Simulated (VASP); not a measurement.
# Y3B: a set of VASP runs, part 5 of 6

Aim: see what Y3B gives as the level of theory, the job and the settings change. The cell is invented: it takes the structure of a Materials Project entry for GdY3 (space group 221 there), with some of its atoms replaced by other elements, volume scaled by an estimate. It may not be a known or stable phase.

VASP 6.6.1, plane waves and PAW; the level of theory is named at each step.

Still holding for the runs below: The k-mesh is coarse for a metal.

So far, bulk modulus (GPa): step 13 (fit for BLYP) 51.4.

## Step 15: A single point (PW91 + D4, through ASE), changed input

This step: PW91 with D4; plane waves and PAW (Y_sv, B); invented cell (VASP 6.6.1).

A single point gives energy, forces and stress at these settings. PW91 is the forerunner of PBE and gives much the same. A dispersion term adds the long-range attraction that semilocal functionals lack. D4 lets the coefficients depend on atomic charges too. Some settings are moved from the usual, to see what they do.

File run.py:

```python
import numpy as np
from ase.calculators.vasp import Vasp
from ase.io import read
from ase.dft.bandgap import bandgap

atoms = read('Y3B.xyz')

calc = Vasp(
    pp='PBE',
    prec='Accurate',
    encut=420,
    ediff=1e-06,
    nelm=100,
    ismear=-5,
    sigma=0.05,
    lreal=False,
    algo='Normal',
    gga='91',
    ivdw=13,
    vdw_s6=1.0,
    vdw_s8=0.77283111,
    vdw_a1=0.39581542,
    vdw_a2=4.93405761,
    nbands=24,
    lorbit=11,
    lwave=False,
    lcharg=False,
    kpar=2,
    isif=2,
    isym=0,
    pp_version='64',
    setups={'Y': '_sv', 'B': ''},
    kpts=(5, 5, 5),
    gamma=True,
    txt='vasp.out',
)
atoms.calc = calc

print("energy (eV):", round(atoms.get_potential_energy(), 6))
print("Fermi level (eV):", round(calc.get_fermi_level(), 4))
print("forces (eV/A):")
print(np.round(atoms.get_forces(), 4))
print("stress (GPa, Voigt, tension positive):", np.round(atoms.get_stress() * 160.21766, 3))
gap, p1, p2 = bandgap(calc, direct=False)
print("gap on the mesh (eV):", round(gap, 4))
```

File Y3B.xyz:

```xyz
4
Lattice="4.4941642209 0.0000000000 0.0000000000 0.0000000000 4.4941642209 0.0000000000 0.0000000000 0.0000000000 4.4941642209" Properties=species:S:1:pos:R:3 pbc="T T T"
Y      2.2470821104      0.0000000000      2.2470821104
Y      0.0000000000      2.2470821104      2.2470821104
Y      2.2470821104      2.2470821104      0.0000000000
B      0.0000000000      0.0000000000      0.0000000000
```

Potentials, in the order of the species: Y_sv and B (PBE family, release 64).

Command:

```bash
> export ASE_VASP_COMMAND="mpirun -np 2 vasp_std"
> python run.py
```

The program printed:

```text
energy (eV): -25.020351
Fermi level (eV): 3.9058
forces (eV/A):
[[-0.  0. -0.]
 [-0. -0.  0.]
 [ 0.  0.  0.]
 [ 0. -0.  0.]]
stress (GPa, Voigt, tension positive): [ 0.543  0.539  0.541  0.1    0.112 -0.1  ]
gap on the mesh (eV): 0.0
```

Wall time 26 s (2 MPI ranks of Intel Xeon 6975P-C (Granite Rapids), shared host); peak memory 0.46 GiB.

ASE turned this into the INCAR:

```
ENCUT = 420.000000
SIGMA = 0.050000
VDW_S6 = 1.000000
VDW_S8 = 0.772831
VDW_A1 = 0.395815
VDW_A2 = 4.934058
EDIFF = 1.00e-06
ALGO = Normal
GGA = 91
PREC = Accurate
ISIF = 2
ISMEAR = -5
ISYM = 0
KPAR = 2
LORBIT = 11
NBANDS = 24
NELM = 100
IVDW = 13
LCHARG = .FALSE.
LWAVE = .FALSE.
LREAL = .FALSE.
```

The KPOINTS that ASE wrote:

```
KPOINTS created by Atomic Simulation Environment
0
Gamma
5 5 5
0 0 0
```

vasp.out:

```text
[banner, memory and clock lines left out]
running    2 mpi-ranks, on    1 nodes
 distrk:  each k-point on    1 cores,    2 groups
 distr:  one band on    1 cores,    1 groups

 POSCAR found type information on POSCAR Y B
 POSCAR found :  2 types and       4 ions
 [... a notice as in an earlier step ...]

 LDA part: xc-table for (Slater(with rela. corr.)+CA(PZ))
 , standard interpolation
 POSCAR, INCAR and KPOINTS ok, starting setup
 FFT: planning ... GRIDC
 FFT: planning ... GRID_SOFT
 FFT: planning ... GRID
 WAVECAR not read
 entering main loop
       N       E                     dE             d eps       ncg     rms          rms(c)
DAV:   1     0.153125942564E+03    0.15313E+03   -0.16623E+04  3024   0.126E+03
DAV:   2    -0.992298852257E+01   -0.16305E+03   -0.15956E+03  3520   0.300E+02
DAV:   3    -0.251825289072E+02   -0.15260E+02   -0.14864E+02  5624   0.525E+01
DAV:   4    -0.257037074759E+02   -0.52118E+00   -0.52075E+00  4112   0.109E+01
DAV:   5    -0.257177915517E+02   -0.14084E-01   -0.14086E-01  4744   0.158E+00    0.377E+01
DAV:   6    -0.241133623369E+02    0.16044E+01   -0.10575E+01  3776   0.956E+00    0.284E+01
DAV:   7    -0.240525351862E+02    0.60827E-01   -0.16128E+00  4392   0.484E+00    0.119E+01
DAV:   8    -0.240727820251E+02   -0.20247E-01   -0.16673E-01  4520   0.205E+00    0.142E+00
DAV:   9    -0.240696624363E+02    0.31196E-02   -0.36135E-02  4136   0.987E-01    0.465E-01
DAV:  10    -0.240693362341E+02    0.32620E-03   -0.24701E-03  4240   0.313E-01    0.211E-01
DAV:  11    -0.240692615044E+02    0.74730E-04   -0.67971E-04  4432   0.115E-01    0.113E-01
DAV:  12    -0.240692413786E+02    0.20126E-04   -0.25519E-04  4824   0.833E-02    0.447E-02
DAV:  13    -0.240692483500E+02   -0.69714E-05   -0.25081E-05  4256   0.274E-02    0.215E-02
DAV:  14    -0.240692571242E+02   -0.87743E-05   -0.75829E-06  4576   0.156E-02    0.182E-02
DAV:  15    -0.240692431713E+02    0.13953E-04   -0.44191E-06  3344   0.118E-02    0.404E-03
DAV:  16    -0.240692397850E+02    0.33863E-05   -0.53175E-07  2528   0.438E-03    0.217E-03
DAV:  17    -0.240692389893E+02    0.79569E-06   -0.14918E-07  2264   0.227E-03
   1 F= -.25020351E+02 E0= -.25020351E+02  d E =0.000000E+00
|                                                                             |
|           W    W    AA    RRRRR   N    N  II  N    N   GGGG   !!!           |
|           W    W   A  A   R    R  NN   N  II  NN   N  G    G  !!!           |
|           W    W  A    A  R    R  N N  N  II  N N  N  G       !!!           |
|           W WW W  AAAAAA  RRRRR   N  N N  II  N  N N  G  GGG   !            |
|           WW  WW  A    A  R   R   N   NN  II  N   NN  G    G                |
|           W    W  A    A  R    R  N    N  II  N    N   GGGG   !!!           |
|                                                                             |
|     Tetrahedron method does not include variations of the Fermi             |
|     occupations, so forces and stress will be inaccurate. We suggest        |
|     using a different smearing scheme ISMEAR = 1 or 2 for metals in         |
|     relaxations.                                                            |
|                                                                             |
```

Parts of OUTCAR (step 15):

```text
   k-points           NKPTS =     63   k-points in BZ     NKDIM =     63   number of bands    NBANDS=     24

   NELECT =      36.0000    total number of electrons

 E-fermi :   3.9058

 k-point     1 :       0.0000    0.0000    0.0000
  band No.  band energies     occupation
    ...
     15       2.9428      2.00000
     16       2.9433      2.00000
     17       3.1082      2.00000
     18       3.1104      2.00000
     19       3.1107      2.00000
     20       4.4672      0.00000
     21       4.4717      0.00000
     22       4.4723      0.00000
     23       6.7052      0.00000
     24       7.6164      0.00000

  DFT-D4 for vdW energy calculation

  Edisp (eV):   -0.95111

  Total      -0.30770    -0.30527    -0.30644     0.05651    -0.05643    -0.06324
  in kB      -5.43113    -5.38829    -5.40883     0.99745    -0.99600    -1.11616
  external pressure =       -5.41 kB  Pullay stress =        0.00 kB

 POSITION                                       TOTAL-FORCE (eV/Angst)
 -----------------------------------------------------------------------------------
      2.24708      0.00000      2.24708        -0.000001      0.000001     -0.000001
      0.00000      2.24708      2.24708        -0.000001     -0.000001      0.000001
      2.24708      2.24708      0.00000         0.000001      0.000001      0.000000
      0.00000      0.00000      0.00000         0.000000     -0.000000      0.000000
 -----------------------------------------------------------------------------------
    total drift:                                0.000001     -0.000001     -0.000000

  FREE ENERGIE OF THE ION-ELECTRON SYSTEM (eV)
  ---------------------------------------------------
  free  energy   TOTEN  =       -25.0203514141 eV

  energy  without entropy=      -25.0203514141  energy(sigma->0) =      -25.02035141

[... 3 parts as in an earlier step ...]

[... 10 further parts left out ...]
```

ISYM = 0 switches symmetry off, which costs time and should not change a single point. Dispersion corrections of this kind ignore metallic screening and tend to overbind metals. With tetrahedra the forces and stress of a metal are not exact derivatives of the energy.

This step gave:

| Property | Result |
| --- | --- |
| SCF cycles | 17 |
| bands | 24 |
| irreducible k-points | 63 |
| free energy (TOTEN) | -25.02 eV |
| Fermi energy | 3.906 eV |
| pressure | -0.5409 GPa |

At these settings, which differ from those of the relaxation, the cell is under a tension of 0.5 GPa.

## Step 16: Relaxing cell and atoms (PBE, cell compressed, through ASE)

This step: PBE; plane waves and PAW (Y_sv, B); invented cell (VASP 6.6.1).

Properties are meant for the cell that this level of theory prefers, so cell and atoms are relaxed first (ISIF = 3) until forces and stress are small; EDIFFG sets the threshold.

File run.py:

```python
import numpy as np
from ase.calculators.vasp import Vasp
from ase.io import read

atoms = read('Y3B.cif')

calc = Vasp(
    xc='pbe',
    pp='PBE',
    prec='Accurate',
    encut=420,
    ediff=1e-06,
    nelm=100,
    ismear=1,
    sigma=0.2,
    lreal=False,
    algo='Normal',
    nbands=24,
    lorbit=11,
    lwave=False,
    lcharg=False,
    kpar=2,
    ibrion=2,
    nsw=60,
    isif=3,
    ediffg=-0.01,
    pp_version='54',
    setups={'Y': '_sv', 'B': ''},
    kpts=(5, 5, 5),
    gamma=True,
    txt='vasp.out',
)
atoms.calc = calc

print("energy (eV):", round(atoms.get_potential_energy(), 6))
print("Fermi level (eV):", round(calc.get_fermi_level(), 4))
print("forces (eV/A):")
print(np.round(atoms.get_forces(), 4))
print("stress (GPa, Voigt, tension positive):", np.round(atoms.get_stress() * 160.21766, 3))
print("cell (A, degrees):", np.round(atoms.cell.cellpar(), 4))
print("volume (A^3):", round(atoms.get_volume(), 4))
print("positions:")
print(np.round(atoms.get_scaled_positions(), 5))
```

File Y3B.cif:

```cif
data_Y3B
_cell_length_a 4.37097390
_cell_length_b 4.37097390
_cell_length_c 4.37097390
_cell_angle_alpha 90.00000000
_cell_angle_beta 90.00000000
_cell_angle_gamma 90.00000000
_space_group_name_H-M_alt 'P1'
_space_group_name_Hall 'P 1'
_space_group_IT_number 1
loop_
_space_group_symop_operation_xyz
'x,y,z'
loop_
_atom_site_label
_atom_site_type_symbol
_atom_site_symmetry_multiplicity
_atom_site_Wyckoff_symbol
_atom_site_fract_x
_atom_site_fract_y
_atom_site_fract_z
_atom_site_occupancy
Y1 Y 1 a 0.5000000000 0.0000000000 0.5000000000 1
Y2 Y 1 a 0.0000000000 0.5000000000 0.5000000000 1
Y3 Y 1 a 0.5000000000 0.5000000000 0.0000000000 1
B1 B 1 a 0.0000000000 0.0000000000 0.0000000000 1
```

PAW data sets: Y_sv and B (PBE family, release 54).

The program printed:

```text
energy (eV): -24.055384
Fermi level (eV): 3.9826
forces (eV/A):
[[ 0.  0.  0.]
 [-0.  0.  0.]
 [ 0. -0.  0.]
 [ 0. -0.  0.]]
stress (GPa, Voigt, tension positive): [-0.005 -0.005 -0.005 -0.    -0.    -0.   ]
cell (A, degrees): [ 4.4915  4.4915  4.4915 90.     90.     90.    ]
volume (A^3): 90.6093
positions:
[[0.5 0.  0.5]
 [0.  0.5 0.5]
 [0.5 0.5 0. ]
 [0.  0.  0. ]]
```

Wall time 13 s (2 MPI ranks); peak memory 0.35 GiB.

The INCAR that ASE wrote:

```
ENCUT = 420.000000
SIGMA = 0.200000
EDIFF = 1.00e-06
EDIFFG = -1.00e-02
ALGO = Normal
GGA = PE
PREC = Accurate
IBRION = 2
ISIF = 3
ISMEAR = 1
KPAR = 2
LORBIT = 11
NBANDS = 24
NELM = 100
NSW = 60
LCHARG = .FALSE.
LWAVE = .FALSE.
LREAL = .FALSE.
```

ASE turned this into the KPOINTS:

```
KPOINTS created by Atomic Simulation Environment
0
Gamma
5 5 5
0 0 0
```

vasp.out:

```text
[... set-up lines as in an earlier step ...]
 entering main loop
       N       E                     dE             d eps       ncg     rms          rms(c)
DAV:   1     0.154503296246E+03    0.15450E+03   -0.16827E+04   480   0.128E+03
DAV:   2    -0.103644162228E+02   -0.16487E+03   -0.16081E+03   568   0.298E+02
DAV:   3    -0.249869595509E+02   -0.14623E+02   -0.14245E+02   872   0.531E+01
DAV:   4    -0.254418520407E+02   -0.45489E+00   -0.45127E+00   640   0.104E+01
DAV:   5    -0.254541419403E+02   -0.12290E-01   -0.12289E-01   736   0.150E+00    0.413E+01
DAV:   6    -0.239392308283E+02    0.15149E+01   -0.93036E+00   576   0.936E+00    0.304E+01
DAV:   7    -0.239211756097E+02    0.18055E-01   -0.15609E+00   696   0.501E+00    0.106E+01
DAV:   8    -0.239496499679E+02   -0.28474E-01   -0.10695E-01   688   0.175E+00    0.150E+00
DAV:   9    -0.239478996465E+02    0.17503E-02   -0.25933E-02   608   0.930E-01    0.371E-01
DAV:  10    -0.239474052126E+02    0.49443E-03   -0.14663E-03   680   0.242E-01    0.217E-01
DAV:  11    -0.239471343843E+02    0.27083E-03   -0.10803E-03   664   0.125E-01    0.625E-02
DAV:  12    -0.239471299581E+02    0.44261E-05   -0.98680E-05   760   0.501E-02    0.325E-02
DAV:  13    -0.239471330957E+02   -0.31375E-05   -0.60141E-06   576   0.135E-02    0.236E-02
DAV:  14    -0.239471293529E+02    0.37427E-05   -0.15147E-05   504   0.156E-02    0.372E-03
DAV:  15    -0.239471295752E+02   -0.22224E-06   -0.43131E-07   416   0.380E-03
   1 F= -.23947130E+02 E0= -.23951025E+02  d E =-.239471E+02
 curvature:   0.00 expect dE= 0.000E+00 dE for cont linesearch  0.000E+00
 trial: gam= 0.00000 g(F)=  0.000E+00 g(S)=  0.264E+00 ort = 0.000E+00 (trialstep = 0.100E+01)
 search vector abs. value=  0.264E+00
 bond charge predicted
       N       E                     dE             d eps       ncg     rms          rms(c)
DAV:   1    -0.261285448226E+02   -0.21814E+01   -0.44416E+01   624   0.397E+01    0.117E+01
DAV:   2    -0.244900339916E+02    0.16385E+01   -0.84970E+00   672   0.152E+01    0.627E+00
DAV:   3    -0.238574094106E+02    0.63262E+00   -0.30595E+00   680   0.790E+00    0.267E+00
DAV:   4    -0.239524831287E+02   -0.95074E-01   -0.41464E-01   728   0.215E+00    0.259E+00
DAV:   5    -0.240021762062E+02   -0.49693E-01   -0.37399E-02   736   0.796E-01    0.134E+00
DAV:   6    -0.240463084665E+02   -0.44132E-01   -0.79924E-02   816   0.955E-01    0.294E-01
DAV:   7    -0.240499509943E+02   -0.36425E-02   -0.48607E-03   704   0.296E-01    0.238E-01
DAV:   8    -0.240517644425E+02   -0.18134E-02   -0.36359E-03   784   0.229E-01    0.267E-02
DAV:   9    -0.240518197030E+02   -0.55261E-04   -0.25236E-04   656   0.637E-02    0.523E-02
DAV:  10    -0.240518190533E+02    0.64971E-06   -0.26958E-05   736   0.242E-02    0.166E-02
DAV:  11    -0.240518186145E+02    0.43886E-06   -0.80311E-07   416   0.433E-03
   2 F= -.24051819E+02 E0= -.24051534E+02  d E =-.104689E+00
 trial-energy change:   -0.104689  1 .order   -0.110780   -0.263537    0.041976
 step:   0.8471(harm=  0.8626)  dis= 0.00000  next Energy=   -24.055049 (dE=-0.108E+00)
 bond charge predicted
       N       E                     dE             d eps       ncg     rms          rms(c)
DAV:   1    -0.241089177463E+02   -0.57099E-01   -0.11004E+00   712   0.609E+00    0.182E+00
DAV:   2    -0.240626361849E+02    0.46282E-01   -0.15297E-01   640   0.219E+00    0.824E-01
DAV:   3    -0.240506706814E+02    0.11966E-01   -0.70424E-02   672   0.119E+00    0.381E-01
DAV:   4    -0.240527699028E+02   -0.20992E-02   -0.71167E-03   680   0.293E-01    0.364E-01
DAV:   5    -0.240535418628E+02   -0.77196E-03   -0.60209E-04   736   0.861E-02    0.231E-01
DAV:   6    -0.240546507615E+02   -0.11089E-02   -0.12034E-03   808   0.119E-01    0.721E-02
DAV:   7    -0.240548893696E+02   -0.23861E-03   -0.51705E-04   800   0.820E-02    0.155E-02
DAV:   8    -0.240548963202E+02   -0.69506E-05   -0.17402E-05   640   0.186E-02    0.162E-02
DAV:   9    -0.240548999997E+02   -0.36796E-05   -0.34359E-06   576   0.982E-03    0.381E-03
DAV:  10    -0.240549004094E+02   -0.40973E-06   -0.42105E-07   360   0.361E-03
   3 F= -.24054900E+02 E0= -.24055384E+02  d E =-.107771E+00
 curvature:  -0.43 expect dE=-0.101E-06 dE for cont linesearch -0.101E-06
 trial: gam=-0.00095 g(F)=  0.159E-64 g(S)=  0.236E-06 ort = 0.250E-03 (trialstep = 0.969E+00)
 search vector abs. value=  0.100E-09
 reached required accuracy - stopping structural energy minimisation
```

Parts of OUTCAR (step 16):

```text
   ENCUT  =  420.0 eV  30.87 Ry    5.56 a.u.   7.30  7.30  7.30*2*pi/ulx,y,z

   NELECT =      36.0000    total number of electrons

 E-fermi :   3.9826

 k-point     1 :       0.0000    0.0000    0.0000
  band No.  band energies     occupation
    ...
     15       2.9711      2.00000
     16       2.9711      2.00000
     17       3.1689      2.00000
     18       3.1689      2.00000
     19       3.1689      2.00000
     20       4.4963     -0.00170
     21       4.4963     -0.00170
     22       4.4963     -0.00170
     23       6.7577     -0.00000
     24       7.6959     -0.00000

  Total        0.0025561      0.0025561      0.0025561      0.0000000      0.0000000      0.0000000
  in kB        0.0451974      0.0451974      0.0451974      0.0000000      0.0000000      0.0000000
  external PRESSURE =       0.0451974 kB  Pullay stress =       0.0000000 kB

 POSITION                                       TOTAL-FORCE (eV/Angst)
 -----------------------------------------------------------------------------------
      2.24575      0.00000      2.24575         0.000000      0.000000      0.000000
     -0.00000      2.24575      2.24575        -0.000000      0.000000      0.000000
      2.24575      2.24575     -0.00000         0.000000     -0.000000      0.000000
      0.00000      0.00000      0.00000         0.000000     -0.000000      0.000000
 -----------------------------------------------------------------------------------
    total drift:                                0.000000      0.000000     -0.000000

  FREE ENERGIE OF THE ION-ELECTRON SYSTEM (eV)
  ---------------------------------------------------
  free  energy   TOTEN  =       -24.0549004094 eV

  energy  without entropy=      -24.0563505782  energy(sigma->0) =      -24.05538380

[... 4 parts as in an earlier step ...]

[... 13 further parts left out ...]
```

The steps of the relaxation:

```
step  energy less that of the first step (eV)  largest force (eV/Å)  pressure (GPa)  volume (Å³)
   1                                   0.0000                0.0000            5.18        83.51
   2                                  -0.1047                0.0000           -0.75        91.93
   3                                  -0.1078                0.0000            0.00        90.61
```

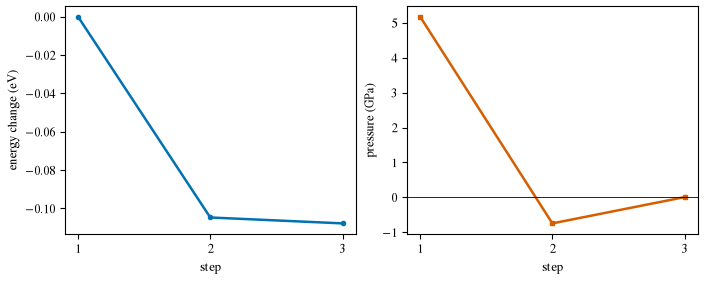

Energy and pressure along the relaxation.

```
conventional cell, symmetrised  before  after  change
                         a (Å)   4.371  4.491  +2.8 %
                         b (Å)   4.371  4.491  +2.8 %
                         c (Å)   4.371  4.491  +2.8 %
              volume (Å³/atom)   20.88  22.65  +8.5 %
```

The relaxed structure:

```xyz
4
Lattice="4.4915 0.0000 0.0000 0.0000 4.4915 0.0000 0.0000 0.0000 4.4915" Properties=species:S:1:pos:R:3 pbc="T T T"
Y     2.2457    0.0000    2.2457
Y     0.0000    2.2457    2.2457
Y     2.2457    2.2457    0.0000
B     0.0000    0.0000    0.0000
```

Numbers from this step:

- irreducible k-points: 10
- symmetry operations: 48
- free energy (TOTEN): -24.05 eV
- energy at zero smearing: -24.06 eV
- Fermi energy: 3.983 eV
- pressure: 0.004520 GPa
- SCF cycles over all ionic steps: 36

It ends with forces that vanish by symmetry and a pressure of 0.00 GPa.

[end of part 5 of 6]

[Lines on the potential files, build, host, timing and source positions are cut from VASP's logs without a mark.]

[Logs are printed without paths, hosts, clocks, repeated set-up lines and the standing remarks that a program may print on its own settings, such as how far it seeks lower states.]

[Hosts, paths, dates, database ids (printed as entryN), source tags and the programs' standing remarks are cut or masked in the printed files.]

[A measured line is paired with the nearest computed mode of its activity, which favours agreement.]

[In band tables of VASP the shares of atoms and orbitals are scaled to a sum of 1 inside the atoms' spheres.]
